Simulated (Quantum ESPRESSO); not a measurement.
## LiGa3: geometry relaxation (part 1 of 4)

- system: LiGa3 (P1, 4 atoms in the cell)
- method: Kohn-Sham DFT of a periodic cell, revPBE with D3, JTH 2.0 PBE, no spin polarisation (Quantum ESPRESSO 7.5)

The structure derives from a Materials Project entry.

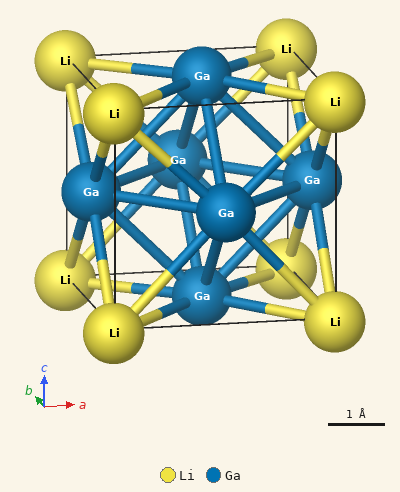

Figure 1. The input geometry (ball-and-stick view of the cell of the calculation, seen slightly off an axis). An atom can appear more than once, as a periodic image. Near neighbours in the periodic cell (some may lie outside the picture): Li has 12 Ga at 2.79 to 2.97 Å; Ga has 8 Ga at 2.88 Å and 4 Li at 2.79 to 2.97 Å.

## The input
```
&CONTROL
  calculation = 'relax'
  prefix = 'pwscf'
  outdir = './tmp'
  pseudo_dir = './pseudo'
  tprnfor = .true.
  disk_io = 'low'
  nstep = 40
  forc_conv_thr = 0.0004
  etot_conv_thr = 1d-05
/
&SYSTEM
  ibrav = 0
  nat = 4
  ntyp = 2
  ecutwfc = 36
  ecutrho = 216
  nbnd = 29
  input_dft = 'revpbe'
  occupations = 'smearing'
  smearing = 'gaussian'
  degauss = 0.00734986
  vdw_corr = 'grimme-d3'
  dftd3_version = 3
  tot_charge = 1
/
&ELECTRONS
  conv_thr = 8d-10
  electron_maxstep = 120
  mixing_beta = 0.5
  mixing_ndim = 12
/
&IONS
  ion_dynamics = 'bfgs'
/
ATOMIC_SPECIES
Li     6.9400 Li.GGA_PBE-JTH.UPF
Ga    69.7230 Ga.GGA_PBE-JTH.UPF
CELL_PARAMETERS angstrom
   4.0715480000    0.0000000000    0.0000000000
   0.0000000000    4.0715480000    0.0000000000
   0.0000000000    0.0000000000    4.0715480000
ATOMIC_POSITIONS crystal
Li     0.9935022100    0.9974222800    0.9829574300
Ga     0.5021659300    0.0008592400    0.5056808600
Ga     0.0021659300    0.5008592400    0.5056808600
Ga     0.5021659300    0.5008592400    0.0056808600
K_POINTS automatic
4 4 4 0 0 0
```

Hardware: 1 thread of Intel Xeon @ 2.50GHz (Skylake/Cascade Lake), 16 GiB of memory available, shared host.

Run as:
```bash
OMP_NUM_THREADS=1 pw.x -in pw.in > pw.out
```

## What the program printed
```
This program is part of the open-source Quantum ESPRESSO suite
     for quantum simulation of materials; please cite
         "P. Giannozzi et al., J. Phys.:Condens. Matter 21 395502 (2009);
         "P. Giannozzi et al., J. Phys.:Condens. Matter 29 465901 (2017);
         "P. Giannozzi et al., J. Chem. Phys. 152 154105 (2020);
          URL
     in publications or presentations arising from this work. More details at

     file Li.GGA_PBE-JTH.UPF: wavefunction(s)  1S 2S 0S 2P 0P renormalized
     file Ga.GGA_PBE-JTH.UPF: wavefunction(s)  0S 4P 0P 3D 0D renormalized

     IMPORTANT: XC functional enforced from input :
     Exchange-correlation= REVPBE
                           (   1   4   4   4   0   0   0)
     Any further DFT definition will be discarded
     Please, verify this is what you really want

     G-vector sticks info
     --------------------
     sticks:   dense  smooth     PW     G-vecs:    dense   smooth      PW
     Sum        1005     673    213                24303    13205    2325

     Using Slab Decomposition

     bravais-lattice index     =            0
     lattice parameter (alat)  =       7.6941  a.u.
     unit-cell volume          =     455.4863 (a.u.)^3
     number of atoms/cell      =            4
     number of atomic types    =            2
     number of electrons       =        41.00
     number of Kohn-Sham states=           29
     kinetic-energy cutoff     =      36.0000  Ry
     charge density cutoff     =     216.0000  Ry
     scf convergence threshold =      8.0E-10
     mixing beta               =       0.5000
     number of iterations used =           12  plain     mixing
     energy convergence thresh.=      1.0E-05
     force convergence thresh. =      4.0E-04
     Exchange-correlation= REVPBE
                           (   1   4   4   4   0   0   0)
     nstep                     =           40

     celldm(1)=   7.694111  celldm(2)=   0.000000  celldm(3)=   0.000000
     celldm(4)=   0.000000  celldm(5)=   0.000000  celldm(6)=   0.000000

     crystal axes: (cart. coord. in units of alat)
               a(1) = (   1.000000   0.000000   0.000000 )
               a(2) = (   0.000000   1.000000   0.000000 )
               a(3) = (   0.000000   0.000000   1.000000 )

     reciprocal axes: (cart. coord. in units 2 pi/alat)
               b(1) = (  1.000000  0.000000  0.000000 )
               b(2) = (  0.000000  1.000000  0.000000 )
               b(3) = (  0.000000  0.000000  1.000000 )

     PseudoPot. # 1 for Li read from file:
     Li.GGA_PBE-JTH.UPF
     Pseudo is Projector augmented-wave + core cor, Zval =  3.0
     Generated using ATOMPAW code
     Shape of augmentation charge: BESSEL
     Using radial grid of  865 points,  5 beta functions with:
                l(1) =   0
                l(2) =   0
                l(3) =   0
                l(4) =   1
                l(5) =   1
     Q(r) pseudized with 0 coefficients

     PseudoPot. # 2 for Ga read from file:
     Ga.GGA_PBE-JTH.UPF
     Pseudo is Projector augmented-wave + core cor, Zval = 13.0
     Generated using ATOMPAW code
     Shape of augmentation charge: BESSEL
     Using radial grid of 1052 points,  6 beta functions with:
                l(1) =   0
                l(2) =   0
                l(3) =   1
                l(4) =   1
                l(5) =   2
                l(6) =   2
     Q(r) pseudized with 0 coefficients

     atomic species   valence    mass     pseudopotential
     Li                3.00     6.94000     Li( 1.00)
     Ga               13.00    69.72300     Ga( 1.00)

     No symmetry found

   Cartesian axes

     site n.     atom                  positions (alat units)
         1        Li     tau(   1) = (   0.9935022   0.9974223   0.9829574  )
         2        Ga     tau(   2) = (   0.5021659   0.0008592   0.5056809  )
         3        Ga     tau(   3) = (   0.0021659   0.5008592   0.5056809  )
         4        Ga     tau(   4) = (   0.5021659   0.5008592   0.0056809  )

     --------------------------------------------
     DFT-D3 Dispersion Correction (3-body terms):
     --------------------------------------------
       Reference C6 values for interpolation:

         atom   Coordination number   C6
         Li         0.000          2326.89
         Li         0.987           170.64
         Ga         0.000           967.50
         Ga         0.960           843.30
         Ga         1.931           515.75
         Ga         2.923           344.63

       Values used:

         atom   Coordination number  R0_AB[au]  C6      C8
         Li         9.411            3.303    170.64  12899.87
         Ga         8.351            3.740    344.63  38742.74
         Ga         8.353            3.740    344.63  38742.74
         Ga         8.370            3.740    344.63  38742.74

         Molecular C6 ( Ry / a.u.^6 ) =      4653.86

     number of k points=    36  Gaussian smearing, width (Ry)=  0.0073
                       cart. coord. in units 2pi/alat
        k(    1) = (   0.0000000   0.0000000   0.0000000), wk =   0.0312500
        k(    2) = (   0.0000000   0.0000000   0.2500000), wk =   0.0625000
        k(    3) = (   0.0000000   0.0000000  -0.5000000), wk =   0.0312500
        k(    4) = (   0.0000000   0.2500000   0.2500000), wk =   0.0625000
        k(    5) = (   0.0000000   0.2500000  -0.5000000), wk =   0.0625000
        k(    6) = (   0.0000000  -0.5000000  -0.5000000), wk =   0.0312500
        k(    7) = (   0.2500000   0.2500000   0.2500000), wk =   0.0625000
        k(    8) = (   0.2500000   0.2500000  -0.5000000), wk =   0.0625000
        k(    9) = (   0.2500000  -0.5000000  -0.5000000), wk =   0.0625000
        k(   10) = (  -0.5000000  -0.5000000  -0.5000000), wk =   0.0312500
        k(   11) = (   0.2500000   0.0000000   0.0000000), wk =   0.0625000
        k(   12) = (   0.0000000   0.2500000   0.0000000), wk =   0.0625000
        k(   13) = (  -0.5000000   0.0000000   0.0000000), wk =   0.0312500
        k(   14) = (   0.0000000  -0.5000000   0.0000000), wk =   0.0312500
        k(   15) = (   0.0000000  -0.2500000   0.2500000), wk =   0.0625000
        k(   16) = (   0.2500000   0.0000000  -0.2500000), wk =   0.0625000
        k(   17) = (  -0.2500000   0.0000000  -0.2500000), wk =   0.0625000
        k(   18) = (   0.2500000  -0.2500000   0.0000000), wk =   0.0625000
        k(   19) = (  -0.2500000  -0.2500000   0.0000000), wk =   0.0625000
        k(   20) = (   0.2500000   0.0000000   0.5000000), wk =   0.0625000
        k(   21) = (  -0.5000000  -0.2500000   0.0000000), wk =   0.0625000
        k(   22) = (   0.0000000  -0.5000000   0.2500000), wk =   0.0625000
        k(   23) = (   0.2500000  -0.5000000   0.0000000), wk =   0.0625000
        k(   24) = (  -0.5000000   0.0000000   0.2500000), wk =   0.0625000
        k(   25) = (  -0.5000000   0.0000000   0.5000000), wk =   0.0312500
        k(   26) = (  -0.5000000   0.5000000   0.0000000), wk =   0.0312500
        k(   27) = (  -0.2500000  -0.2500000   0.2500000), wk =   0.0625000
        k(   28) = (  -0.2500000   0.2500000  -0.2500000), wk =   0.0625000
        k(   29) = (   0.2500000  -0.2500000  -0.2500000), wk =   0.0625000
        k(   30) = (  -0.2500000   0.2500000   0.5000000), wk =   0.0625000
        k(   31) = (  -0.5000000  -0.2500000   0.2500000), wk =   0.0625000
        k(   32) = (   0.5000000  -0.2500000  -0.2500000), wk =   0.0625000
        k(   33) = (  -0.2500000  -0.5000000   0.2500000), wk =   0.0625000
        k(   34) = (  -0.2500000   0.5000000  -0.2500000), wk =   0.0625000
        k(   35) = (  -0.5000000   0.2500000   0.5000000), wk =   0.0625000
        k(   36) = (  -0.5000000   0.5000000   0.2500000), wk =   0.0625000

     Dense  grid:    24303 G-vectors     FFT dimensions: (  36,  36,  36)

     Smooth grid:    13205 G-vectors     FFT dimensions: (  30,  30,  30)

     Initial potential from superposition of free atoms

     starting charge      41.9865, renormalised to      41.0000
     Starting wfcs are   63 randomized atomic wfcs

     Self-consistent Calculation

     iteration #  1     ecut=    36.00 Ry     beta= 0.50
     Davidson diagonalization with overlap
     ethr =  1.00E-02,  avg # of iterations =  2.2

     Threshold (ethr) on eigenvalues was too large:
     Diagonalizing with lowered threshold

     Davidson diagonalization with overlap
     ethr =  2.61E-04,  avg # of iterations =  2.6

     total energy              =    -850.55388689 Ry
     estimated scf accuracy    <       0.10015266 Ry

     iteration #  2     ecut=    36.00 Ry     beta= 0.50
     Davidson diagonalization with overlap
     ethr =  2.44E-04,  avg # of iterations =  2.0

     total energy              =    -850.57137343 Ry
     estimated scf accuracy    <       0.00294924 Ry

     iteration #  3     ecut=    36.00 Ry     beta= 0.50
     Davidson diagonalization with overlap
     ethr =  7.19E-06,  avg # of iterations =  3.2

     total energy              =    -850.57214870 Ry
     estimated scf accuracy    <       0.00096480 Ry

     iteration #  4     ecut=    36.00 Ry     beta= 0.50
     Davidson diagonalization with overlap
     ethr =  2.35E-06,  avg # of iterations =  3.3

     total energy              =    -850.57245434 Ry
     estimated scf accuracy    <       0.00011552 Ry

     iteration #  5     ecut=    36.00 Ry     beta= 0.50
     Davidson diagonalization with overlap
     ethr =  2.82E-07,  avg # of iterations =  2.1

     total energy              =    -850.57241538 Ry
     estimated scf accuracy    <       0.00001549 Ry

     iteration #  6     ecut=    36.00 Ry     beta= 0.50
     Davidson diagonalization with overlap
     ethr =  3.78E-08,  avg # of iterations =  3.1

     total energy              =    -850.57242490 Ry
     estimated scf accuracy    <       0.00000062 Ry

     iteration #  7     ecut=    36.00 Ry     beta= 0.50
     Davidson diagonalization with overlap
     ethr =  1.50E-09,  avg # of iterations =  3.7

     total energy              =    -850.57242508 Ry
     estimated scf accuracy    <       0.00000007 Ry

     iteration #  8     ecut=    36.00 Ry     beta= 0.50
     Davidson diagonalization with overlap
     ethr =  1.77E-10,  avg # of iterations =  2.9

     total energy              =    -850.57242510 Ry
     estimated scf accuracy    <          6.2E-09 Ry

     iteration #  9     ecut=    36.00 Ry     beta= 0.50
     Davidson diagonalization with overlap
     ethr =  1.52E-11,  avg # of iterations =  2.5

     End of self-consistent calculation

          k = 0.0000 0.0000 0.0000 (  1647 PWs)   bands (ev):

   -36.4232  -5.4172  -5.4008  -5.4007  -5.4003  -5.2745  -5.2744  -5.1287
    -5.1286  -5.1286  -5.0619  -5.0615  -4.9850  -4.9535  -4.9534  -4.9529
    -0.6824   7.9847   7.9896   7.9903   8.1165   8.1250  13.1302  15.7381
    15.7388  15.7426  17.0304  17.0310  17.0451

          k = 0.0000 0.0000 0.2500 (  1671 PWs)   bands (ev):

   -36.4235  -5.3895  -5.3695  -5.3459  -5.3458  -5.2647  -5.2339  -5.1391
    -5.1339  -5.1339  -5.0978  -5.0611  -5.0223  -5.0222  -5.0157  -4.9530
    -0.1732   4.5041   8.5089   8.5991   8.6019  11.1791  13.5149  13.5209
    13.5720  14.4692  15.9272  17.0419  17.0445

          k = 0.0000 0.0000-0.5000 (  1654 PWs)   bands (ev):

   -36.4231  -5.3774  -5.3073  -5.2438  -5.2288  -5.2288  -5.1819  -5.1819
    -5.1728  -5.1599  -5.1506  -5.1101  -5.1101  -5.0742  -5.0530  -4.9530
     0.8700   2.3785   9.1404   9.8599   9.8607  11.2537  11.2549  11.9358
    12.4003  13.7357  18.1289  18.1300  19.5256

          k = 0.0000 0.2500 0.2500 (  1644 PWs)   bands (ev):

   -36.4229  -5.3545  -5.3475  -5.3169  -5.3022  -5.2431  -5.2051  -5.1776
    -5.1353  -5.1222  -5.1090  -5.0844  -5.0779  -5.0420  -5.0138  -5.0003
     0.3484   4.6162   5.5231   9.2076  10.0267  10.4681  13.4034  13.6463
    14.6661  14.8068  15.3417  16.1469  17.6789

          k = 0.0000 0.2500-0.5000 (  1658 PWs)   bands (ev):

   -36.4230  -5.3313  -5.2883  -5.2642  -5.2276  -5.2274  -5.1814  -5.1783
    -5.1677  -5.1653  -5.1548  -5.0965  -5.0944  -5.0906  -5.0561  -5.0124
     1.4381   2.8160   6.0263   8.2142  10.5007  11.1497  11.7343  13.1281
    15.2911  15.3124  15.9972  16.6619  16.9060

          k = 0.0000-0.5000-0.5000 (  1652 PWs)   bands (ev):

   -36.4228  -5.2901  -5.2900  -5.2569  -5.2267  -5.1794  -5.1791  -5.1771
    -5.1657  -5.1474  -5.1469  -5.1395  -5.1020  -5.0879  -5.0751  -5.0750
     2.8760   3.4920   3.4963   6.4991  12.2151  12.3592  12.5216  12.5414
    13.3573  13.3614  15.0352  17.7835  20.1322

          k = 0.2500 0.2500 0.2500 (  1658 PWs)   bands (ev):

   -36.4230  -5.3629  -5.3097  -5.3094  -5.2673  -5.2118  -5.2055  -5.2054
    -5.1250  -5.1248  -5.1185  -5.0965  -5.0964  -5.0629  -5.0626  -4.9742
     0.8803   5.1424   5.1445   6.8492  10.1306  10.1334  11.8854  14.3304
    14.3320  15.8324  17.1772  17.6134  18.4364

          k = 0.2500 0.2500-0.5000 (  1674 PWs)   bands (ev):

   -36.4232  -5.3341  -5.2812  -5.2697  -5.2485  -5.2464  -5.2367  -5.1933
    -5.1492  -5.1298  -5.1262  -5.1004  -5.0987  -5.0790  -5.0472  -4.9938
     2.0132   3.2770   6.1402   7.3551   8.0346   9.1409  11.5173  14.5267
    15.2060  16.8646  17.0766  17.4712  19.2324

          k = 0.2500-0.5000-0.5000 (  1656 PWs)   bands (ev):

   -36.4228  -5.3019  -5.3018  -5.2997  -5.2754  -5.2450  -5.2448  -5.2194
    -5.1364  -5.1186  -5.1179  -5.1173  -5.0894  -5.0218  -5.0209  -5.0209
     3.4829   4.0278   4.0328   6.6386   8.2658   8.9960   9.0024  13.4344
    17.1800  17.8254  17.8325  20.4632  20.4974

          k =-0.5000-0.5000-0.5000 (  1640 PWs)   bands (ev):

   -36.4224  -5.3283  -5.3281  -5.3280  -5.3042  -5.2590  -5.2590  -5.2589
    -5.1102  -5.1098  -5.1097  -5.0909  -5.0908  -4.9820  -4.9820  -4.9820
     5.0870   5.0880   5.0936   5.5169   6.7934   6.7990   6.8003  12.5104
    20.8952  20.8958  21.3605  21.3661  21.3681

          k = 0.2500 0.0000 0.0000 (  1671 PWs)   bands (ev):

   -36.4235  -5.3898  -5.3696  -5.3459  -5.3455  -5.2646  -5.2339  -5.1393
    -5.1338  -5.1337  -5.0975  -5.0613  -5.0223  -5.0218  -5.0157  -4.9534
    -0.1732   4.5028   8.4991   8.5999   8.6161  11.1769  13.4900  13.5158
    13.5906  14.4731  15.9198  17.0497  17.0624

          k = 0.0000 0.2500 0.0000 (  1671 PWs)   bands (ev):

   -36.4235  -5.3899  -5.3696  -5.3458  -5.3454  -5.2646  -5.2339  -5.1392
    -5.1338  -5.1337  -5.0974  -5.0614  -5.0222  -5.0218  -5.0157  -4.9535
    -0.1732   4.5026   8.4979   8.6004   8.6175  11.1765  13.4880  13.5140
    13.5929  14.4737  15.9187  17.0491  17.0667

          k =-0.5000 0.0000 0.0000 (  1654 PWs)   bands (ev):
```

The revPBE+D3 relaxation behind this (4 atoms in its input) needed 5.1 min of wall time on one thread of Intel Xeon Platinum 8259CL (Skylake/Cascade Lake). The machine was shared, so the time is rough.
